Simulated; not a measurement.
In doubt: masses and optical values from hybrid runs of this build are listed as unsure (in some of the runs), which bears on the screening that GW takes from such a start.

CaSnO3 (R-3), computed twice by G0W0.

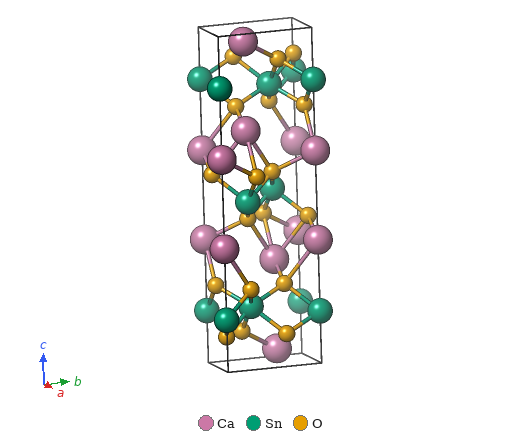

The structure (calcium pink, tin teal, oxygen orange). Bonds to atoms that aren't drawn are left out. Some periodic images of atoms are drawn too.

```
Ca Sn O
1.0
     2.74352    1.58397    5.09550
    -2.74352    1.58397    5.09550
     0.00000   -3.16794    5.09550
Ca Sn O
2 2 6
Cartesian
  0.0000 0.0000 9.6764
  0.0000 0.0000 5.6101
  0.0000 0.0000 12.9125
  0.0000 0.0000 2.3740
  2.0851 -0.0855 6.5579
  -1.1166 -1.7630 6.5579
  -0.9685 1.8485 6.5579
  -2.0851 0.0855 8.7286
  1.1166 1.7630 8.7286
  0.9685 -1.8485 8.7286
```

The cell and positions come from the Crystallography Open Database and are kept as given unless a step says otherwise. PAW set soft_2, made with PBE.

The first (start HSE06, 4×4×4 mesh, 853 empty bands, screening to 200 eV; 1 × NVIDIA H100 80GB HBM3 (shared by 3 runs) with 3 threads of AMD EPYC 7R13 (Zen 3), shared host) gave, on its mesh: starting gap 5.04 eV, G0W0 gap 5.98 eV, RPA ε∞ (mean) 2.93, 4.7 min.

Q: The second changes start from HSE06 to LDA and frequency model from contour deformation to plasmon pole. What does it give?

It gave: starting gap 3.27 eV, G0W0 gap 5.18 eV, RPA ε∞ (mean) 3.65, 4.5 min. The G0W0 gap moves by −0.80 eV, −1.77 eV from the start and +0.97 eV from the correction. Σc changes by +0.58 eV at the valence top and −0.04 eV at the conduction bottom, and Σx − Vxc between them by +1.58 eV.

Limits: not at the basis limit; no spin-orbit coupling.

[Paths, hosts, dates, memory and timing lines, banners, echoed tables and standing remarks are left out of the program output.]

[Logs are printed without paths, hosts, clocks, repeated set-up lines and the standing remarks that a program may print on its own settings, such as how far it seeks lower states.]

[Runs of the session that timed out or met a known fault of the program may be left out.]

[Cells called generated may have been cut or substituted from an entry of the Crystallography Open Database or the Materials Project.]

[Hosts, paths, dates, database ids (printed as entryN), source tags and the programs' standing remarks are cut or masked in the printed files.]
